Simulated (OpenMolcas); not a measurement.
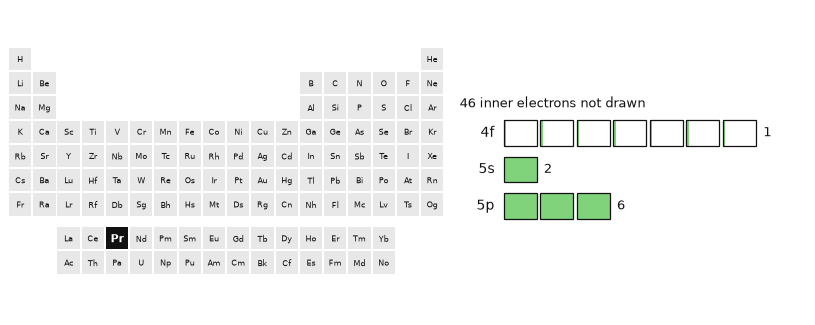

**Figure 1.** Left, the place of praseodymium in the periodic table; right, the outer shells of the leading configuration of the lowest level: a box for each of the 2l + 1 orbitals, shaded by the share of the shell that is filled, with the electron count at the right.

**Run report: Pr⁴⁺, multiconfigurational calculation**

- system: Pr⁴⁺, among 8 point charges of −2 e at 2.89 Å, hexagonal bipyramid (D6h), axial distortion 1.17, whose field is part of the energies.
- method: state-averaged CASSCF, active space 1 electron in the shell 4f, basis ANO-RCC-VTZP, DKH2 scalar Hamiltonian, spin-orbit coupling by RASSI with atomic mean-field integrals (OpenMolcas)

## Results in brief

- outcome: converged
- energy of the lowest spin-free term: −9238.41334 hartree
- energy of the lowest spin-orbit level: −9238.42137 hartree
- largest spread among components of a term: 0.0 cm⁻¹
- hardware: 1 thread of AMD EPYC (Zen 5), 450 GiB of memory available, shared host
- wall time: 19 s

## Remarks

To bear in mind: point charges have no covalency.

## The input
```
&GATEWAY
Coord
1

Pr 0.0 0.0 0.0
Basis=ANO-RCC-VTZP
Group=XYZ
NoMove
AngMom=0.0 0.0 0.0
AMFI
XField
4 Angstrom 0
2.890000 0.000000 0.000000 -2.000000
1.445000 2.502813 0.000000 -2.000000
1.445000 -2.502813 0.000000 -2.000000
0.000000 0.000000 3.381300 -2.000000
&SEWARD
&RASSCF
FileOrb=start.orb
Symmetry=2
Spin=2
nActEl=1 0 0
Inactive=15 12
Ras2=0 7
CIRoot=7 7 1
SDav=7
CIMx=300
Iter=120 100
PrWF=0.3
OrbListing=Nothing
MaxOrb=0
LevShft=1.5
>>> COPY $Project.JobIph JOB001
&RASSI
NrOfJobIphs=1 7
1 2 3 4 5 6 7
IphNames
JOB001
EJob
SpinOrbit
DIPRint=1.0
SOCoupling=1000.0
Subsets=2
Property=9
'ANGMOM' 1 'ANGMOM' 2 'ANGMOM' 3 'MLTPL  1' 1 'MLTPL  1' 2 'MLTPL  1' 3
'AMFI' 1 'AMFI' 2 'AMFI' 3
SOProperty=3
'ANGMOM' 1 'ANGMOM' 2 'ANGMOM' 3
```

The file start.orb holds starting orbitals from an earlier step. A driver script formed the levels outside the program, from RASSI's spin-orbit matrix and the active-space energies, averaged over the components of each term or state.

Run as:
```bash
OMP_NUM_THREADS=1 MOLCAS_MEM=2252 MOLCAS_PROJECT=a pymolcas a.inp > a.log  # once for each step of the input, in one work folder
```

## Output (extracts)
```
--- SEWARD ---
Basis set label: PR.ANO-RCC...8S7P5D3F2G1H.

      Electronic valence basis set:
      ------------------
      Associated Effective Charge  59.000000 au
      Associated Actual Charge     59.000000 au
      Nuclear Model: Point charge

      Shell  nPrim  nBasis  Cartesian Spherical Contaminant
         s      25       8        X
         p      22       7        X
         d      15       5                 X
         f      11       3                 X
         g       4       2                 X
         h       2       1                 X
                  Relativistic Douglas-Kroll-Hess integrals:
                    - DKH order of Hamiltonian: 2
                    - DKH order of Properties : 0
                  Atomic mean-field integrals
--- RASSCF ---
Wave function specifications:
      -----------------------------

      Number of closed shell electrons          54
      Number of electrons in active shells       1
      Max number of holes in RAS1 space          0
      Max nr of electrons in RAS3 space          0
      Number of inactive orbitals               27
      Number of active orbitals                  7
      Number of secondary orbitals              70
      Spin quantum number                      0.5
      State symmetry                             2
Orbital specifications:
      -----------------------

      Symmetry species                           1   2
                                                ag  au
      Frozen orbitals                            0   0
      Inactive orbitals                         15  12
      Active orbitals                            0   7
      RAS1 orbitals                              0   0
      RAS2 orbitals                              0   7
      RAS3 orbitals                              0   0
      Secondary orbitals                        36  34
      Deleted orbitals                           0   0
      Number of basis functions                 51  53
      Number of CSFs                             7
      Number of root(s) required                 7
      Iter CI   SX   CI       RASSCF       Energy    max ROT     max BLB   max BLB  Level Ln srch  Step   QN
          iter iter root      energy       change     param      element    value   shift minimum  type update
 Nr of preliminary CI iterations:   1
      Total energies have been shifted. Add                -9000.00 au
        1   1    9    0  -238.09079921    0.00E+00   1.19E-01*  11  24 2 -4.65E-01*  0.85   0.00    SX    NO
        2   1    9    0  -238.38985566   -2.99E-01*  1.69E-02   11  21 2  1.01E-01*  1.18   0.00    SX    NO
        3   1    8    0  -238.40678619   -1.69E-02*  8.11E-03   11  21 2  4.85E-02*  1.19   0.00    SX    NO
        4   1    8    0  -238.40975239   -2.97E-03*  3.75E-03   11  21 2  2.25E-02*  1.20   0.00    SX    NO
        5   1    7    0  -238.41039042   -6.38E-04*  3.39E-03   11  21 2  1.07E-02*  1.21   1.92    LS   YES
        6   1    7    0  -238.41058000   -1.90E-04*  5.31E-04   11  15 2 -2.30E-03*  1.21   1.02    QN   YES
        7   1    6    0  -238.41058875   -8.75E-06*  5.71E-04   11  15 2 -1.61E-03*  1.21   2.08    LS   YES
        8   1    6    0  -238.41059198   -3.23E-06* -2.66E-04   11  15 2 -8.70E-04*  1.21   1.00    QN   YES
        9   1    6    0  -238.41059335   -1.37E-06* -2.79E-04   11  15 2 -5.30E-04*  1.21   2.05    LS   YES
       10   1    6    0  -238.41059383   -4.87E-07*  9.08E-05    9  18 1 -3.28E-04*  1.21   1.00    QN   YES
       11   1    5    0  -238.41059401   -1.77E-07*  3.51E-05   15  16 1  9.94E-05   1.21   1.26    QN   YES
       12   1    5    0  -238.41059403   -1.89E-08* -1.56E-05   12  16 2  5.37E-05   1.21   1.26    QN   YES
       13   1    4    0  -238.41059403   -3.13E-09   1.49E-05   12  16 2  3.56E-05   1.21   1.45    QN   YES
      Convergence after 13 iterations
       14   1    4    0  -238.41059403   -9.02E-10   1.49E-05   12  16 2  1.73E-05   1.21   1.45    QN   YES
      Natural orbitals and occupation numbers for root  1
      sym 2:  -0.000000   0.000000  -0.000000   1.000000  -0.000000   0.000000   0.000000
      Natural orbitals and occupation numbers for root  2
      sym 2:   0.000000   0.000000   0.000000   0.000000   1.000000   0.000000   0.000000
      Natural orbitals and occupation numbers for root  3
      sym 2:   0.000000   0.000000   1.000000  -0.000000  -0.000000   0.000000  -0.000000
::    RASSCF root number  1 Total energy:  -9238.41334434
::    RASSCF root number  2 Total energy:  -9238.41287835
::    RASSCF root number  3 Total energy:  -9238.41287835
::    RASSCF root number  4 Total energy:  -9238.41122974
::    RASSCF root number  5 Total energy:  -9238.41122974
::    RASSCF root number  6 Total energy:  -9238.40643080
::    RASSCF root number  7 Total energy:  -9238.40616691
--- RASSI ---
SPIN-FREE ENERGIES:
  (Shifted by EMIN (a.u.) =      -9238.4133443394)

 SF State       Relative EMIN(au)   Rel lowest level(eV)    D:o, cm**(-1)      L_eff

     1             0.0000000000        0.0000000000              0.0000         3.0
     2             0.0004659850        0.0126800972            102.2719         3.0
     3             0.0004659856        0.0126801147            102.2720         3.0
     4             0.0021145997        0.0575411880            464.1010         3.0
     5             0.0021145997        0.0575411880            464.1010         3.0
     6             0.0069135374        0.1881269373           1517.3461         3.0
     7             0.0071774334        0.1953079117           1575.2645         3.0
     Dipole printing threshold changed to   1.00000000E+00
Eigenvalues of complex Hamiltonian:
   -----------------------------------
  (Shifted by EMIN (a.u.) =      -9238.4133443394)

 SO State       Relative EMIN(au)   Rel lowest level(eV)    D:o, cm**(-1)     J-value

     1            -0.0080304365        0.0000000000              0.0000         2.5
     2            -0.0080304365        0.0000000000              0.0000         2.5
     3            -0.0066761048        0.0368532431            297.2415         2.1
     4            -0.0066761048        0.0368532431            297.2415         2.1
     5            -0.0022511281        0.1572629909           1268.4116         1.2
     6            -0.0022511281        0.1572629909           1268.4116         1.2
     7             0.0064149686        0.3930794969           3170.4000         3.5
     8             0.0064149686        0.3930794969           3170.4000         3.5
     9             0.0071943696        0.4142880773           3341.4587         3.2
    10             0.0071943696        0.4142880773           3341.4587         3.2
    11             0.0093016499        0.4716300960           3803.9533         2.6
    12             0.0093016499        0.4716300960           3803.9533         2.6
    13             0.0132988220        0.5803986913           4681.2311         1.4
    14             0.0132988220        0.5803986913           4681.2311         1.4
Weights of the five most important spin-orbit-free states for each spin-orbit state.

 SO State  Total energy (au)           Spin-free states, spin, and weights
 -------------------------------------------------------------------------------------------------------
    1        -0.008030       1 0.5  0.4441    2 0.5  0.2780    3 0.5  0.2780    5 0.5  0.0000    6 0.5  0.0000
    2        -0.008030       1 0.5  0.4441    2 0.5  0.2780    3 0.5  0.2780    5 0.5  0.0000    6 0.5  0.0000
    3        -0.006676       4 0.5  0.3325    5 0.5  0.3325    3 0.5  0.1675    2 0.5  0.1675    1 0.5  0.0000
    4        -0.006676       4 0.5  0.3325    5 0.5  0.3325    3 0.5  0.1675    2 0.5  0.1675    1 0.5  0.0000
    5        -0.002251       6 0.5  0.3745    7 0.5  0.3620    5 0.5  0.1317    4 0.5  0.1317    1 0.5  0.0000
    6        -0.002251       6 0.5  0.3745    7 0.5  0.3620    5 0.5  0.1317    4 0.5  0.1317    1 0.5  0.0000
    7         0.006415       1 0.5  0.5559    2 0.5  0.2220    3 0.5  0.2220    5 0.5  0.0000    4 0.5  0.0000
    8         0.006415       1 0.5  0.5559    2 0.5  0.2220    3 0.5  0.2220    5 0.5  0.0000    4 0.5  0.0000
    9         0.007194       3 0.5  0.3325    2 0.5  0.3325    4 0.5  0.1675    5 0.5  0.1675    1 0.5  0.0000
   10         0.007194       3 0.5  0.3325    2 0.5  0.3325    4 0.5  0.1675    5 0.5  0.1675    1 0.5  0.0000
   11         0.009302       5 0.5  0.3682    4 0.5  0.3682    6 0.5  0.1405    7 0.5  0.1230    2 0.5  0.0000
   12         0.009302       5 0.5  0.3682    4 0.5  0.3682    6 0.5  0.1405    7 0.5  0.1230    2 0.5  0.0000
```

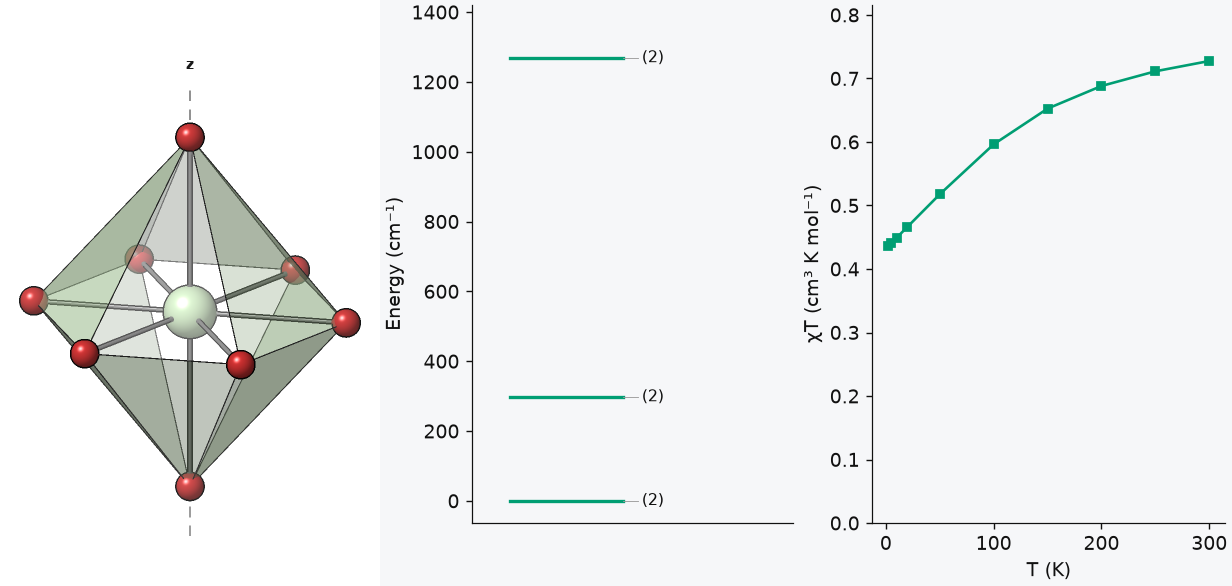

**Figure 2.** Pr⁴⁺ (4f) among 8 point charges of −2 e at 2.89 Å, arranged as: hexagonal bipyramid (D6h), axial distortion 1.17, with its levels and susceptibility. Labels give the representation in O, Td, D4 or D3 as the site allows (double group for half-integer spin) where it could be assigned and, in brackets, the degeneracy; spin-free states, where drawn, share the zero of the spin-orbit levels. Powder susceptibility by Van Vleck's formula. The ground level is a Kramers doublet, 100 % from states of spin multiplicity 2, effective J = 2.50, with |mJ| = 1/2 the largest share (100 %). Its principal g values are 0.89, 2.55 and 2.55, easy-plane. The next level lies at 297 cm⁻¹. The lowest J multiplet spreads over 1,270 cm⁻¹. χT is 0.436 cm³ K mol⁻¹ at 2 K and 0.728 at 300 K, an effective moment of 2.41 μB.
